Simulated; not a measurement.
# Zr3AlN4: what a guessed cell relaxes into, part 3 of 3

Aim: relax a trial structure of Zr3AlN4 and see where it ends.

DFT PBE, scalar-relativistic, plane waves, PAW. Earlier steps stand in the parts before.

### Step 4. Spin check on a coarse mesh

input.yaml

```yaml
crystal:
  lattice:
    - [-2.4294103758, 2.4294103758, 4.7953502126]
    - [2.4294103758, -2.4294103758, 4.7953502126]
    - [2.4294103758, 2.4294103758, -4.7953502126]
  atoms:
    - { symbol: Zr, position: [0.75, 0.25, 0.5], spin: 1.0 }
    - { symbol: Zr, position: [0.25, 0.75, 0.5], spin: 1.0 }
    - { symbol: Zr, position: [0.0, 0.0, 0.0], spin: 1.0 }
    - { symbol: Al, position: [0.5, 0.5, 0.0] }
    - { symbol: "N", position: [0.6151205404, 0.1525690676, 0.0] }
    - { symbol: "N", position: [0.1525690676, 0.6151205404, 0.0] }
    - { symbol: "N", position: [0.8474309324, 0.8474309324, 0.4625514728] }
    - { symbol: "N", position: [0.3848794596, 0.3848794596, 0.5374485272] }
basis:
  ecutwfc: 420
kpoints:
  mp_grid: { grid: [6, 6, 6] }
hamiltonian:
  xc: pbe
scf:
  occupations: { method: gaussian, width: 0.1 }
  lower_state_search: "off"
output:
  forces: true
  stress: true
  eigenvalues: true
  populations: true
magnetization:
  spin_polarized: true
```

On the command line:

```sh
> dft run input.yaml --threads 1 --pin off --max-ram 2560MiB --backend cpu --events-out ev --progress --plain --runs-dir out
```

Log (excerpt; [...] marks lines left out):

```text
[...]
SCF converged after 16 iterations
Magnetization: 0.0000 μB (29.5000 up, 29.5000 down)
Absolute magnetization: 0.0000 μB (∫|ρ↑−ρ↓|, with the PAW one-centre terms)
Spin contamination: 0.0000 ħ² per cell (⟨S²⟩ above its minimum at these occupations)
[...]
Free energy (F): -14634.714277 eV
[...]
E sigma→0 (E₀):  -14634.704363 eV
Entropy (-TS):   -0.019827 eV (-2.478 meV/atom)
Fermi energy:    12.552177 eV
[...]
  P = ⅓ Tr σ = 0.3408 GPa (3.408 kbar)
--- Band table (eV; the first three rows and the last of 60) ---
[...]
--- Löwdin populations: 8 sites ---
  site symbol       q [e]    m [muB]
     0     Zr     11.0817     0.0000
     1     Zr     11.0817     0.0000
     2     Zr     11.1046     0.0000
     3     Al      2.2796     0.0000
     4      N      5.7716    -0.0000
     5      N      5.7716    -0.0000
     6      N      5.7716    -0.0000
     7      N      5.7716    -0.0000
  spilling = 0.006203 (of n_electrons = 59.000000)
```

Run time: 19 s. Hardware: 1 thread of AMD EPYC 9R45 (Zen 5), shared host; peak memory 0.52 GiB.

By site:

```csv
atom,Löwdin electrons
Zr1,11.08
Zr2,11.08
Zr3,11.10
Al4,2.28
N5,5.77
N6,5.77
N7,5.77
N8,5.77
```

The Löwdin counts miss 0.37 of the 59 electrons, which the atomic orbitals do not span, so they are no charges.

The same cell is solved with trial moments on Zr. The largest site moment that stays is 0.00 μB and the cell's total 0.00 μB. The workflow keeps spin only above 0.25 μB on a site, so the next run goes without spin.

### Step 5. Full relaxation

The end of the coarse run is made exact in the group found at a tolerance of 0.06 Å and reduced to its primitive cell.

input.yaml

```yaml
crystal:
  lattice:
    - [-2.4294103758, 2.4294103758, 4.7953502126]
    - [2.4294103758, -2.4294103758, 4.7953502126]
    - [2.4294103758, 2.4294103758, -4.7953502126]
  atoms:
    - { symbol: Zr, position: [0.75, 0.25, 0.5] }
    - { symbol: Zr, position: [0.25, 0.75, 0.5] }
    - { symbol: Zr, position: [0.0, 0.0, 0.0] }
    - { symbol: Al, position: [0.5, 0.5, 0.0] }
    - { symbol: "N", position: [0.6151205404, 0.1525690676, 0.0] }
    - { symbol: "N", position: [0.1525690676, 0.6151205404, 0.0] }
    - { symbol: "N", position: [0.8474309324, 0.8474309324, 0.4625514728] }
    - { symbol: "N", position: [0.3848794596, 0.3848794596, 0.5374485272] }
basis:
  ecutwfc: 420
kpoints:
  mp_grid: { grid: [12, 12, 12] }
hamiltonian:
  xc: pbe
scf:
  occupations: { method: gaussian, width: 0.1 }
output:
  forces: true
  stress: true
  eigenvalues: true
  write_density: true
  write_potential: true
  elf: true
  volumetric_format: npy
relax:
  adjacent_minimum: "off"
  f_tol: 0.01
  max_steps: 80
  cell: { stress_tol: 0.05 }
```

On the command line:

```sh
> dft run input.yaml --threads 1 --pin off --max-ram 2560MiB --backend cpu --events-out ev --progress --plain --runs-dir out
```

Log:

```text
Warning: RAYON_NUM_THREADS=1 ignored (pool sized by the plan → 1); use --threads N
Engine: dft, x86_64-unknown-linux-gnu
Pseudopotentials: kind: paw
Pseudopotential: Zr, paw, valence charge 12, recommended cutoff 420 eV (normal), Zr.paw
Pseudopotential: Al, paw, valence charge 3, recommended cutoff 420 eV (normal), Al.paw
Pseudopotential: N, paw, valence charge 5, recommended cutoff 420 eV (normal), N.paw
Functional definition: PBE
  parameter kappa = 0.804
  parameter beta = 0.06672455060314922
  exchange = pbe_x(kappa = kappa, mu = beta*pi^2/3)
  correlation = pbe_c(beta = beta)
Crystal: 8 atoms, lattice volume = 113.209 Å³
Basis set: ecut = 420 eV, 2197 PW (Γ), exchange–correlation on 80×80×80 points (8 copies of the dense FFT grid, shifted against one another)
Bands: 38, of which v1, the nominal top of the filled ones, is band 30 counted from 1 (29 counted from 0)
Symmetry: 8 space group operations
Space group: I-42m (ITA 121), of the structure as read, at distance tolerance 4.8e-5 Å
k-points: 163 of 1728 (time reversal used)
Non-local potential: Zr, projectors of the file, l = 0: 3, l = 1: 2, l = 2: 2, l = 3: 2
Non-local potential: Al, projectors of the file, l = 0: 2, l = 1: 2, l = 2: 1
Non-local potential: N, projectors of the file, l = 0: 2, l = 1: 2, l = 2: 1
PAW form: soft (Blöchl's): semilocal exchange-correlation on the pseudo side does not see the compensation charge
PAW one-centre angular grid: Zr, 590 points (default); XC on 64 Gauss nodes
PAW one-centre angular grid: Al, 110 points (default); XC on 64 Gauss nodes
PAW one-centre angular grid: N, 110 points (default); XC on 64 Gauss nodes
Initial density: superposition of atomic densities (neutral atoms: chi_scale 0, normalization atom), corrected by the library's trained network
Initial wavefunctions: pseudopotential atomic-orbital guess
Functional: x = pbe(κ = 0.804, μ = 0.2195149727645171), c = pbe(β = 0.06672455060314922)
SCF iter   1: F=—  HF=-14634.725846 eV  |F-HF|=—  |Δ(HF+E_count)|=         —  Δρ=6.04e-3  dr2=6.61e-2  ethr=1.77e-3  ⟨swp⟩=5.5  Hψ=25667  notcnv=0
preconditioner: auto → Kerker (q_TF=auto, 2.447 Å⁻¹)  [metal: Δε(μ)=0.007 eV  Ē_g=8.517 eV  σ=0.100 eV  W_gap=0.04  n_scr=30 (ndim 8)  ℏωp=20.6 eV  f_vac=0.000  D(μ)=3.78/eV (n_scr^D=30)]
SCF iter   2: F=—  HF=-14634.718049 eV  |F-HF|=—  |Δ(HF+E_count)|=   7.80e-3  Δρ=3.72e-3  dr2=2.40e-2  ethr=1.12e-4  ⟨swp⟩=1.0  Hψ=7498  notcnv=0
SCF iter   3: F=—  HF=-14634.715711 eV  |F-HF|=—  |Δ(HF+E_count)|=   2.34e-3  Δρ=1.56e-3  dr2=3.75e-3  ethr=4.07e-5  ⟨swp⟩=2.0  Hψ=8077  notcnv=0
SCF iter   4: F=—  HF=-14634.715240 eV  |F-HF|=—  |Δ(HF+E_count)|=   4.71e-4  Δρ=4.82e-4  dr2=4.76e-4  ethr=6.35e-6  ⟨swp⟩=2.0  Hψ=8339  notcnv=0
SCF iter   5: F=—  HF=-14634.715198 eV  |F-HF|=—  |Δ(HF+E_count)|=   4.16e-5  Δρ=1.52e-4  dr2=5.43e-5  ethr=8.07e-7  ⟨swp⟩=2.3  Hψ=8287  notcnv=0
SCF iter   6: F=—  HF=-14634.715189 eV  |F-HF|=—  |Δ(HF+E_count)|=   9.48e-6  Δρ=4.35e-5  dr2=3.61e-6  ethr=9.20e-8  ⟨swp⟩=2.3  Hψ=8647  notcnv=0  defer=156
SCF iter   7: F=—  HF=-14634.715189 eV  |F-HF|=—  |Δ(HF+E_count)|=   4.54e-7  Δρ=1.33e-5  dr2=3.08e-7  ethr=6.11e-9  ⟨swp⟩=2.2  Hψ=9073  notcnv=0  defer=167
SCF iter   8: F=-14634.715189 eV  HF=-14634.715189 eV  |F-HF|=6.08e-10  |Δ(HF+E_count)|=   2.39e-8  Δρ=2.76e-6  dr2=1.08e-8  ethr=1.69e-10  ⟨swp⟩=12.2  Hψ=38178  notcnv=0
SCF 1 converged in 8 iterations: F = -14634.715189 eV  dr2 = 1.08e-8
relax step   1: F+E_penalty+E_count = -14634.71518932 eV  Δ(F+E_penalty+E_count) = +0.000e0 eV  max|allowed force component| = 2.310e-2 eV/Å  Δτ_max = 0.0000 Å  P = +0.341 GPa  Ω = 113.209 Å³  (8 SCF iters, dr2 threshold 1.00e-7 eV, accepted)
Crystal: 8 atoms, lattice volume = 113.421 Å³
Initial density: handed on by an earlier stage of this run
Initial wavefunctions: those handed on with the density
iter 1 solved again at ethr=2.98e-7 eV; its pass at ethr=3.10e-3 eV (dr2=1.76e-4 eV) is discarded
SCF iter   1: F=—  HF=-14634.715190 eV  |F-HF|=—  |Δ(HF+E_count)|=         —  Δρ=3.64e-4  dr2=1.56e-4  ethr=2.98e-7  ⟨swp⟩=2.0  Hψ=30597  notcnv=0
preconditioner: auto → Kerker (q_TF=auto, 2.447 Å⁻¹)  [metal: Δε(μ)=0.005 eV  Ē_g=8.464 eV  σ=0.100 eV  W_gap=0.03  n_scr=30 (ndim 8)  ℏωp=20.6 eV  f_vac=0.000  D(μ)=3.81/eV (n_scr^D=30)]
SCF iter   2: F=—  HF=-14634.715153 eV  |F-HF|=—  |Δ(HF+E_count)|=   3.68e-5  Δρ=1.19e-4  dr2=1.33e-5  ethr=2.65e-7  ⟨swp⟩=2.0  Hψ=8728  notcnv=0
SCF iter   3: F=—  HF=-14634.715153 eV  |F-HF|=—  |Δ(HF+E_count)|=   3.58e-7  Δρ=6.81e-5  dr2=4.99e-6  ethr=2.26e-8  ⟨swp⟩=1.0  Hψ=6194  notcnv=0
SCF iter   4: F=-14634.715154 eV  HF=-14634.715154 eV  |F-HF|=6.37e-8  |Δ(HF+E_count)|=   7.17e-7  Δρ=1.18e-5  dr2=1.62e-7  ethr=7.46e-10  ⟨swp⟩=6.7  Hψ=40016  notcnv=0
SCF 2 converged in 4 iterations: F = -14634.715154 eV  dr2 = 1.62e-7
relax step   2: F+E_penalty+E_count = -14634.71515402 eV  Δ(F+E_penalty+E_count) = +3.530e-5 eV  max|allowed force component| = 1.635e-2 eV/Å  Δτ_max = 0.0006 Å  P = +0.002 GPa  Ω = 113.421 Å³  energy of the carried Pulay correction = -4.421e-4 eV  (4 SCF iters, dr2 threshold 4.40e-7 eV, accepted)
Crystal: 8 atoms, lattice volume = 113.438 Å³
iter 1 solved again at ethr=3.91e-8 eV; its pass at ethr=3.10e-3 eV (dr2=2.31e-5 eV) is discarded
SCF iter   1: F=—  HF=-14634.715211 eV  |F-HF|=—  |Δ(HF+E_count)|=         —  Δρ=1.11e-4  dr2=2.29e-5  ethr=3.91e-8  ⟨swp⟩=2.8  Hψ=30146  notcnv=0
preconditioner: auto → Kerker (q_TF=auto, 2.447 Å⁻¹)  [metal: Δε(μ)=0.006 eV  Ē_g=8.467 eV  σ=0.100 eV  W_gap=0.03  n_scr=30 (ndim 8)  ℏωp=20.6 eV  f_vac=0.000  D(μ)=3.80/eV (n_scr^D=30)]
SCF iter   2: F=—  HF=-14634.715202 eV  |F-HF|=—  |Δ(HF+E_count)|=   9.10e-6  Δρ=5.68e-5  dr2=5.39e-6  ethr=3.87e-8  ⟨swp⟩=2.0  Hψ=7407  notcnv=0
SCF iter   3: F=—  HF=-14634.715199 eV  |F-HF|=—  |Δ(HF+E_count)|=   2.65e-6  Δρ=2.43e-5  dr2=1.20e-6  ethr=9.13e-9  ⟨swp⟩=2.0  Hψ=8399  notcnv=0
SCF iter   4: F=—  HF=-14634.715199 eV  |F-HF|=—  |Δ(HF+E_count)|=   2.26e-7  Δρ=5.95e-6  dr2=5.89e-8  ethr=2.04e-9  ⟨swp⟩=2.0  Hψ=8419  notcnv=0
SCF iter   5: F=-14634.715199 eV  HF=-14634.715199 eV  |F-HF|=7.93e-10  |Δ(HF+E_count)|=   1.57e-8  Δρ=1.56e-6  dr2=2.76e-9  ethr=2.83e-11  ⟨swp⟩=7.0  Hψ=33519  notcnv=0
SCF 3 converged in 5 iterations: F = -14634.715199 eV  dr2 = 2.76e-9
relax step   3: F+E_penalty+E_count = -14634.71519898 eV  Δ(F+E_penalty+E_count) = -4.496e-5 eV  max|allowed force component| = 6.206e-3 eV/Å  Δτ_max = 0.0010 Å  P = -0.006 GPa  Ω = 113.438 Å³  energy of the carried Pulay correction = -4.782e-4 eV  (5 SCF iters, dr2 threshold 1.67e-8 eV, accepted)
Initial wavefunctions: pseudopotential atomic-orbital guess (no wavefunctions were taken with the density)
iter 1 solved again at ethr=9.19e-8 eV; its pass at ethr=3.10e-3 eV (dr2=5.42e-5 eV) is discarded
SCF iter   1: F=—  HF=-14634.715683 eV  |F-HF|=—  |Δ(HF+E_count)|=         —  Δρ=1.50e-5  dr2=2.24e-8  ethr=9.19e-8  ⟨swp⟩=3.0  Hψ=43658  notcnv=0
preconditioner: auto → Kerker (q_TF=auto, 2.447 Å⁻¹)  [metal: Δε(μ)=0.006 eV  Ē_g=8.468 eV  σ=0.100 eV  W_gap=0.03  n_scr=30 (ndim 8)  ℏωp=20.6 eV  f_vac=0.000  D(μ)=3.80/eV (n_scr^D=30)]
SCF iter   2: F=—  HF=-14634.715677 eV  |F-HF|=—  |Δ(HF+E_count)|=   6.14e-6  Δρ=7.78e-6  dr2=6.88e-9  ethr=3.80e-11  ⟨swp⟩=2.0  Hψ=9550  notcnv=0
SCF iter   3: F=—  HF=-14634.715677 eV  |F-HF|=—  |Δ(HF+E_count)|=   2.09e-7  Δρ=1.63e-6  dr2=7.31e-10  ethr=1.17e-11  ⟨swp⟩=2.0  Hψ=9057  notcnv=0
SCF iter   4: F=-14634.715677 eV  HF=-14634.715677 eV  |F-HF|=1.13e-10  |Δ(HF+E_count)|=   5.79e-9  Δρ=2.50e-7  dr2=6.85e-11  ethr=1.00e-12  ⟨swp⟩=5.1  Hψ=32391  notcnv=0
SCF 4 converged in 4 iterations: F = -14634.715677 eV  dr2 = 6.85e-11
relax step   4: F+E_penalty+E_count = -14634.71567737 eV  Δ(F+E_penalty+E_count) = -4.784e-4 eV  max|allowed force component| = 6.201e-3 eV/Å  Δτ_max = 0.0000 Å  P = +0.000 GPa  Ω = 113.438 Å³  stress off target by 1.58e-3 GPa  SCF on the basis re-selected at this cell (its energy is not comparable with the rows above)  (4 SCF iters)
basis re-selected at this cell: Δ(F+E_penalty+E_count) = -4.784e-4 eV, ΔP = +0.006 GPa vs the last step (what re-selecting the basis moved, of the pressure what is left beyond the Pulay correction that the steps carried, after the strain that the cell walked since its last selection, with what the two solves' SCF thresholds leave and, on support functions, any second-order correction that the steps lacked; it is no measure of the basis error at this ecutwfc). This SCF's stress stands 1.58e-3 GPa from its target on what of the cell is left free (relax.cell.stress_tol is 5.00e-2 GPa) and its largest allowed force component is 6.20e-3 eV/Å (relax.f_tol is 1.00e-2 eV/Å): within both
SCF converged after 4 iterations
Free energy (F): -14634.715677 eV
Harris-Foulkes:  -14634.715677 eV  (|F-HF|=1.13e-10)
Internal energy: -14634.696654 eV  (E = F + TS)
E sigma→0 (E₀):  -14634.706165 eV
Entropy (-TS):   -0.019024 eV (-2.378 meV/atom)
Fermi energy:    12.541366 eV
--- Per-component energies (eV) ---
  E_band       = -285.370949
  E_kinetic    = 1552.135259
  E_local      = -2965.547229  (includes V_loc(G=0)·N_el)
  E_nonlocal   = 425.999327
  E_hartree    = 966.256807
  E_xc         = -769.012369
  E_vxc        = -912.395519  (∫ρ·V_xc dr)
  E_paw        = -9836.123877  (= ΣΔE_a)
  E_vpaw       = -318.077011  (= ΣTr[D̂ρ^β])
  E_aug_tail   = 0.000469  (compensation charges beyond the density's cutoff)
  E_ewald      = -4008.405040
  E_smearing   = -0.019024  (= −TS)
  E_closure    = -0.000000  (closes the sum)
  Σ components = -14634.715677   (vs F -14634.715677, Δ=0.00e0)
--- Forces (eV/Å), atoms counted from 1 ---
  atom   1  Zr    -0.00000000     0.00000000     0.00000000
  atom   2  Zr    -0.00000000     0.00000000     0.00000000
  atom   3  Zr    -0.00000000     0.00000000     0.00000000
  atom   4  Al    -0.00000000    -0.00000000     0.00000000
  atom   5  N     -0.00620119     0.00620119    -0.00536396
  atom   6  N      0.00620119    -0.00620119    -0.00536396
  atom   7  N      0.00620119     0.00620119     0.00536396
  atom   8  N     -0.00620119    -0.00620119     0.00536396
  max |Σ_I F_I| component: 9.63e-17 eV/Å
--- Stress (GPa, compression-positive) ---
        0.000945      -0.000000       0.000000
       -0.000000       0.000945       0.000000
        0.000000       0.000000      -0.001583
  P = ⅓ Tr σ = 0.0001 GPa (0.001 kbar)
--- Band table (eV; the first three rows and the last of 163) ---
  k-point 0: bands = ["-36.9013", "-36.8405", "-36.7833", "-15.3151", "-15.2613", "-15.2613", "-15.0035", "-15.0035", "-14.9714", "-14.8271", "-14.8271", "-14.7922", "-3.3484", "-1.8593", "-1.8405", "-1.8405", "5.6612", "6.4755", "7.4296", "7.7502", "7.8012", "7.8012", "7.8342", "8.1841", "8.1841", "8.4725", "9.6280", "9.6280", "11.6451", "11.9861", "11.9861", "12.3056", "13.9651", "14.4457", "14.4719", "14.8312", "15.3065", "15.9300"]
  k-point 1: bands = ["-36.8991", "-36.8421", "-36.7839", "-15.3215", "-15.2522", "-15.2416", "-15.0310", "-15.0083", "-14.9469", "-14.8493", "-14.8219", "-14.7946", "-3.2961", "-1.8902", "-1.8515", "-1.8455", "5.7039", "6.5191", "7.2904", "7.6435", "7.7831", "7.8352", "7.8552", "8.1380", "8.2924", "8.5205", "9.5611", "9.5713", "11.6869", "11.9543", "12.1098", "12.6192", "13.9815", "14.3296", "14.4659", "14.8619", "15.1949", "15.8021"]
  k-point 2: bands = ["-36.8929", "-36.8465", "-36.7856", "-15.3375", "-15.2289", "-15.1982", "-15.0558", "-15.0277", "-14.9177", "-14.9003", "-14.8089", "-14.8030", "-3.1512", "-1.9864", "-1.8845", "-1.8486", "5.7968", "6.6153", "7.1150", "7.3938", "7.7023", "7.8899", "7.9533", "8.0956", "8.4211", "8.5956", "9.3696", "9.3892", "11.7969", "12.1432", "12.4885", "13.1986", "13.9939", "14.1305", "14.4923", "14.9353", "14.9720", "15.6137"]
  k-point 162: bands = ["-36.8885", "-36.8407", "-36.7962", "-15.3324", "-15.3324", "-15.1200", "-15.0147", "-14.9628", "-14.8821", "-14.8821", "-14.8732", "-14.8732", "-2.7166", "-2.4078", "-1.8298", "-1.8298", "5.1665", "6.5818", "6.6323", "6.8702", "7.3933", "7.3933", "8.2782", "8.7425", "8.7425", "9.1736", "9.1736", "9.6537", "12.2450", "12.3041", "12.3041", "12.9129", "13.9207", "15.0080", "15.0859", "15.1739", "15.9575", "16.3649"]
--- Relaxed structure (3 steps of the walk, 3 accepted, 1 SCFs on fresh bases) ---
  F+E_penalty+E_count = -14634.71567737 eV   max|allowed force component| = 6.201e-3 eV/Å   (the final SCF, on the basis selected at the relaxed cell)
  cell:  # Å, volume = 113.4385 Å³
    - [-2.432827454320045, 2.432827454320045, 4.791568650467698]
    - [2.432827454320045, -2.432827454320045, 4.791568650467698]
    - [2.432827454320045, 2.432827454320045, -4.791568650467698]
  atoms:
    - { symbol: Zr, position: [0.75, 0.25, 0.5] }
    - { symbol: Zr, position: [0.25, 0.75, 0.5] }
    - { symbol: Zr, position: [-6.97315657899398e-22, 6.973156578993782e-22, -1.9842344641880213e-35] }
    - { symbol: Al, position: [0.5, 0.5, 4.562798872151791e-34] }
    - { symbol: N, position: [0.6151542292436627, 0.15229579452200293, 0.0] }
    - { symbol: N, position: [0.15229579452200293, 0.6151542292436627, 0.0] }
    - { symbol: N, position: [0.8477042054779971, 0.8477042054779971, 0.4628584347216599] }
    - { symbol: N, position: [0.38484577075633714, 0.38484577075633714, 0.5371415652783401] }
```

It took 1.7 min on 1 thread of AMD EPYC 9R45 (Zen 5), shared host; peak memory 0.82 GiB.

Relaxation path:

```
step  E - E(step 1) (eV/cell)  largest force component (eV/Å)  pressure (GPa)  volume (Å³)
   1                   0.0000                          0.0231            0.34       113.21
   2                   0.0000                          0.0164            0.00       113.42
   3                   0.0000                          0.0062           -0.01       113.44
   4                  -0.0005                          0.0062            0.00       113.44
```

Step 1 is the start. Step 4 repeats the geometry before it on a plane-wave basis chosen anew for that cell, so its energy need not be comparable with the rows above.

Lengths and angles in the start's conventional setting:

|  | before | after | change |
| --- | --- | --- | --- |
| a (Å) | 4.859 | 4.866 | +0.1 % |
| b (Å) | 4.859 | 4.866 | +0.1 % |
| c (Å) | 9.591 | 9.583 | -0.1 % |
| volume (Å³/atom) | 14.15 | 14.18 | +0.2 % |
| shortest distance (Å) | 1.941 | 1.944 | +0.1 % |
| space group (0.01 Å) | I-42m | I-42m | same |

Forces and stress were held to the start's 8 operations: a distortion of lower symmetry was not tested.

The maps below are laid out on this run's own conventional cell (a, b, c = 4.866, 4.866, 9.583 Å).

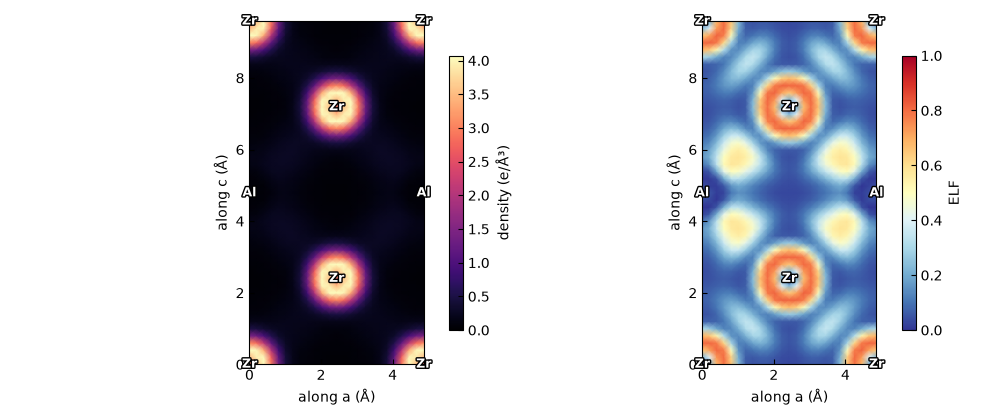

Density (left) and ELF (right) in a lattice plane of the grid's cell (edges 4.87 and 9.58 Å, at 0.000 of the third edge), which holds Zr and Al. Only atoms in the plane are labelled. Both are smooth fields of the valence electrons: close to the nuclei they are not physical.

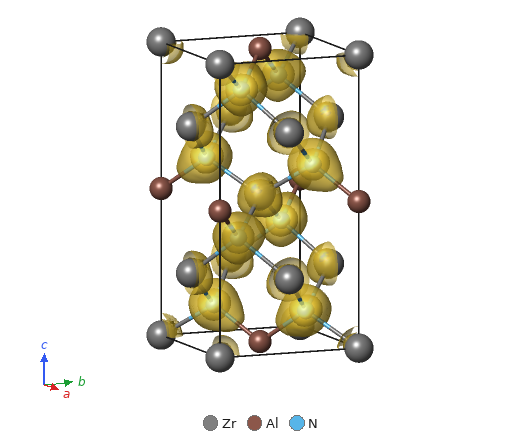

Surface of ELF = 0.77, drawn in one cell.

The highest ELF values outside the cores: 0.86 on the N–Al line, 0.7 Å from N; 0.83 in the shell around N, 0.7 Å from N; 0.52 between the atoms, 2.0 Å from Zr.

### Step 6. Summary of results

The summary covers parts 1 to 3. Changes of volume or cell count from the first structure of part 1.

```
                                                              quantity                                                                      value
                                symmetry at the end (tolerance 0.05 Å)                                                space group I-42m (No. 121)
                                                     conventional cell  a = 4.866 Å, b = 4.866 Å, c = 9.583 Å, α = 90.00°, β = 90.00°, γ = 90.00°
                                                                volume                                                              14.18 Å³/atom
energy over the elements (uncorrected; H, N, O, F and Cl as molecules)                                                              -1.21 eV/atom
                                                       gap on the mesh                                                               none (metal)
```

**Reading.** The space group I-42m (No. 121) is kept, and the volume per atom grows by 5.5 % from the first guess. A negative formation energy is needed for stability but isn't enough; other structures and compounds were not set against it here. No finished test with a distortion of lower symmetry is shown, so the end may be a saddle point. A spin-polarised run here lost its starting moments, which speaks against magnetism, though one start doesn't rule it out. Other magnetic orders were not searched.
